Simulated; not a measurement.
# EuAl2Ge2: parallel and opposed starts

Aim: find out whether EuAl2Ge2 carries moments, and which collinear order costs least.

Main program and level: unnamed code; PBE with U = 6 eV on Eu f; plane-wave spin-polarised DFT, collinear, default PAW files, self-consistent single point.

Experimental background.

“Anisotropic magnetism and electronic structure of trigonal EuAl2Ge2 single crystals” (2023, arxiv:2301.09613) reports for EuAl2Ge2, trigonal CaAl2Si2-type, by isothermal magnetization (flux-grown single crystal, 2 K): moment (saturation moment per Eu) 7 ± 0.5 μB [field-saturated moment from magnetization, not the zero-field ordered moment].

Report form: the programs' logs are mostly left out.

## Step 1: The structure

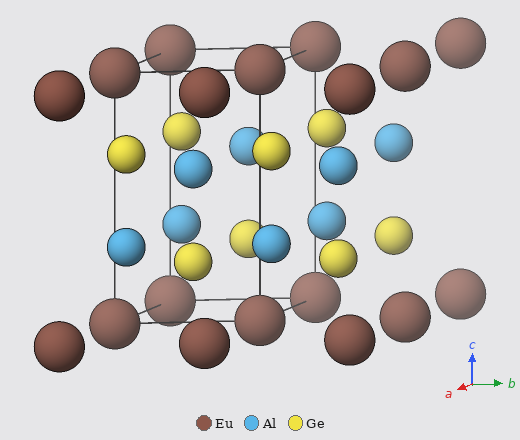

Start, viewed slightly off an axis; europium brown, aluminium blue, germanium yellow. 2×2×1 cells are drawn. Some periodic images of atoms are drawn too.

## Step 2: Order 1, typed as ferro +

The first start has every moment pointing the same way.

Contents of input.yaml:

```yaml
crystal:
  lattice:
    - [4.214, 0.0, 0.0]
    - [-2.107, 3.6494310515, 0.0]
    - [0.0, 0.0, 7.32]
  atoms:
    - { symbol: Eu, position: [0.0, 0.0, 0.0], spin: 7.0 }
    - { symbol: Al, position: [0.3333333333, 0.6666666667, 0.6383] }
    - { symbol: Al, position: [0.6666666667, 0.3333333333, 0.3617] }
    - { symbol: Ge, position: [0.3333333333, 0.6666666667, 0.2684] }
    - { symbol: Ge, position: [0.6666666667, 0.3333333333, 0.7316] }
magnetization:
  spin_polarized: true
kpoints:
  mp_grid: { grid: [10, 10, 6] }
hamiltonian:
  xc: pbe
  hubbard: { sites: [{ species: Eu, l: f, u_eff: 6.0 }] }
scf:
  occupations: { method: fermi_dirac, width: 0.05 }
  lower_state_search: "off"
checkpoint:
  write: ground.run
  compress: false
  write_wavefunctions: false
  write_every: 100000
output:
  write_density: true
  write_potential: true
  elf: true
  volumetric_format: npy
```

Run with:

```console
$ dft run input.yaml --threads 4 --pin off --max-ram 8192MiB --backend cpu --events-out ev --progress --plain --runs-dir out
```

Run time: 20 s. Hardware: 4 threads of Arm Neoverse V1, shared host; peak memory 0.83 GiB.

Site moment by atom:

```csv
atom,site moment (μB)
Eu1,6.90
Al2,-0.01
Al3,-0.01
Ge4,-0.02
Ge5,-0.02
```

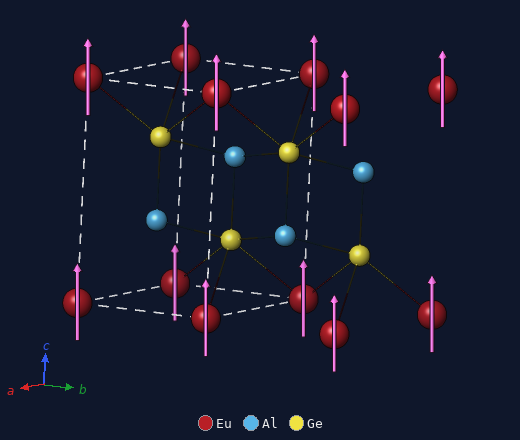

Site moment as arrows, the longest 6.90 μB. Up and down stand for the sign. Arrows give size and sign along the axis of quantisation, drawn up and down the page. Bonds to atoms that aren't drawn are left out. 1×2×1 cells are drawn. Some periodic images of atoms are drawn too.

The run ends ferromagnetic, with moments up to 6.90 μB.

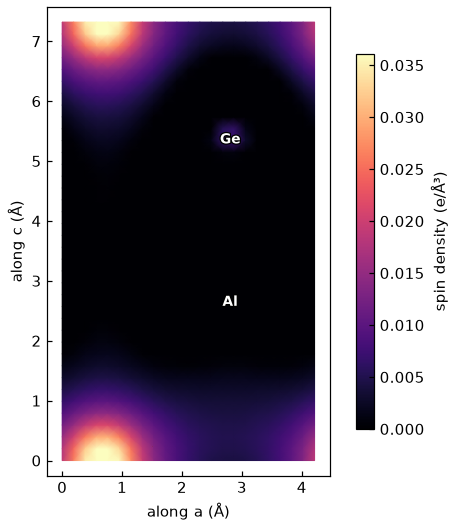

Spin density in the ac plane at fractional y = 0.333, with atoms of Al and Ge within 0.2 Å of it.

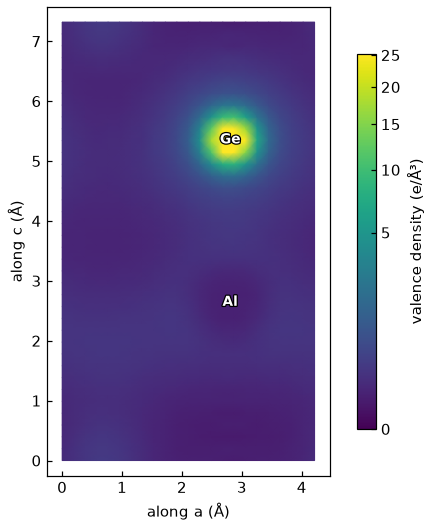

Valence density in the ac plane at fractional y = 0.333, with atoms of Al and Ge within 0.2 Å of it. It is the smooth field of the valence electrons, not physical close to the nuclei. The colour scale is stretched toward low values.

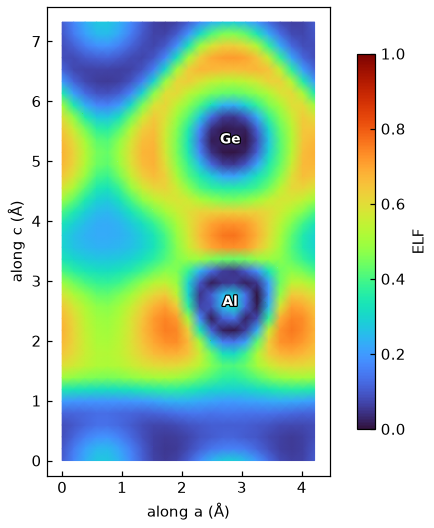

ELF in the ac plane at fractional y = 0.333, with atoms of Al and Ge within 0.2 Å of it. It is the smooth field of the valence electrons, not physical close to the nuclei.

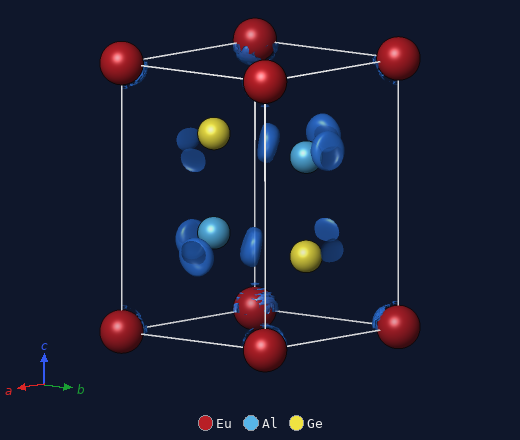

Surface of ELF = 0.79.

## Step 3: Order 2, typed as antiferro q=(0,1/2,0) +−

Wavevectors q are in fractions of the reciprocal vectors of the first cell as typed.

Opposed moments come next; the k mesh has the same density, so that energies compare.

This order needs a doubled cell of 10 atoms.

input.yaml, the sections that differ from step 2:

```yaml
crystal:
  lattice:
    - [4.214, 0.0, 0.0]
    - [-4.214, 7.298862103, 0.0]
    - [0.0, 0.0, 7.32]
  atoms:
    - { symbol: Eu, position: [0.0, 0.0, 0.0], spin: 7.0 }
    - { symbol: Eu, position: [0.0, 0.5, 0.0], spin: -7.0 }
    - { symbol: Al, position: [0.3333333333, 0.3333333334, 0.6383] }
    - { symbol: Al, position: [0.3333333333, 0.8333333333, 0.6383] }
    - { symbol: Al, position: [0.6666666667, 0.1666666666, 0.3617] }
    - { symbol: Al, position: [0.6666666667, 0.6666666666, 0.3617] }
    - { symbol: Ge, position: [0.3333333333, 0.3333333334, 0.2684] }
    - { symbol: Ge, position: [0.3333333333, 0.8333333333, 0.2684] }
    - { symbol: Ge, position: [0.6666666667, 0.1666666666, 0.7316] }
    - { symbol: Ge, position: [0.6666666667, 0.6666666666, 0.7316] }
kpoints:
  mp_grid: { grid: [10, 5, 6] }
# magnetization, hamiltonian, scf, checkpoint: as in step 2
# output: removed
```

The job ended after 82 s (4 threads; peak memory 2.7 GiB; 5.4 min of CPU time).

Site moment by atom:

```csv
atom,site moment (μB)
Eu1,6.90
Eu2,-6.90
Al3,0.00
Al4,0.00
Al5,0.00
Al6,0.00
Ge7,0.00
Ge8,0.00
Ge9,0.00
Ge10,0.00
```

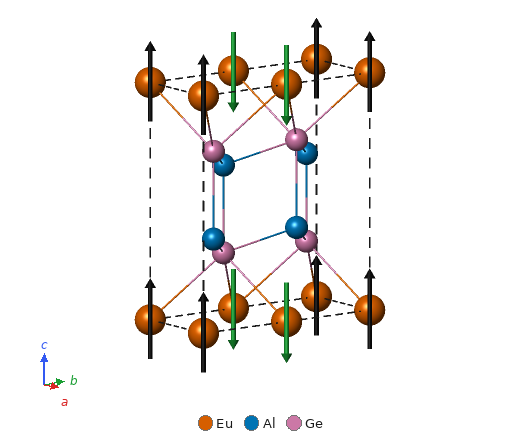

Site moment as arrows, the longest 6.90 μB. Up and down stand for the sign. Arrows give size and sign along the axis of quantisation, drawn up and down the page. The two directions have two colours. Bonds to atoms that aren't drawn are left out. Some periodic images of atoms are drawn too.

The run ends antiferromagnetic, with moments up to 6.90 μB, 0.560 meV an atom above the first run in free energy.

## Step 4: The states side by side

Lowest of the starts tried; no proof of the ground state. Ranking, by row:

```csv
typed order,final state,order kept,energy over the lowest (meV an atom),energy (meV a magnetic atom),largest moment (μB),net moment (μB a cell),atoms
ferro +,ferromagnetic,yes,0,0,6.895,7.023,5
"antiferro q=(0,1/2,0) +-",antiferromagnetic,yes,0.56,2.802,6.898,0,10
```

## Step 5: What came out

* lowest state found: ferromagnetic (typed ferro +)
* largest site moment in that state: 6.90 μB
* net moment a cell in that state: 7.02 μB
* next state: antiferromagnetic, 2.80 meV a magnetic atom higher

What this shows: Of the runs that finished, the ferromagnetic state from the start «ferro +» lies lowest, with moments up to 6.90 μB, 2.8 meV a magnetic atom below the next, an antiferromagnetic state. The moments on Eu change by no more than 1 % between the orders, so they keep their size. A coupling run on the lowest state with moments reads a negative rotation (-3.5 meV a cell at q = (0.00, 0.00, -0.50) of its cell, a point of a coarse mesh), so another order, collinear or not, may lie lower; for orders in the ranking the self-consistent energies outweigh this reading.

Caveats: Only free energies at a smearing of 0.05 eV are compared; with states at the Fermi level the differences shift at zero width. Only 2 distinct end states were reached, which is no proof of the ground state: further patterns and wavevectors are not in the ranking. Computed site moments are spin alone, and a bulk measurement is set against the net moment of the parallel state; measured ones hold the orbital part as well. The cell is a database entry; whether it is the phase that this substance takes at low temperature was not checked, so the results belong to this structure alone. The program's own search for lower states was off in the run that this rests on. The 4f shell is half filled, so it carries no orbital moment to first order.

Computed beside measured:

| quantity | measured | PBE with U = 6 eV on Eu f |
| --- | --- | --- |
| moment (net of the parallel state, a Eu) (μB) | 7 | 7.02 (+0.3 %) |

Measured values from arxiv:2301.09613 (2023).

**Verdict.** The moment is off by +0.3 %. No cell relaxation is part of this session.

[Logs and program files are shortened in this print: banners, set-up blocks, solver, clock and traceback lines can be left out without a mark of their own.]

[Logs are printed without paths, hosts, clocks, repeated set-up lines and the standing remarks that a program may print on its own settings, such as how far it seeks lower states.]

[Hosts, paths, dates, database ids (printed as entryN), source tags and the programs' standing remarks are cut or masked in the printed files.]

[Where a cell is said to come from a database of computed structures, the database is the Materials Project.]
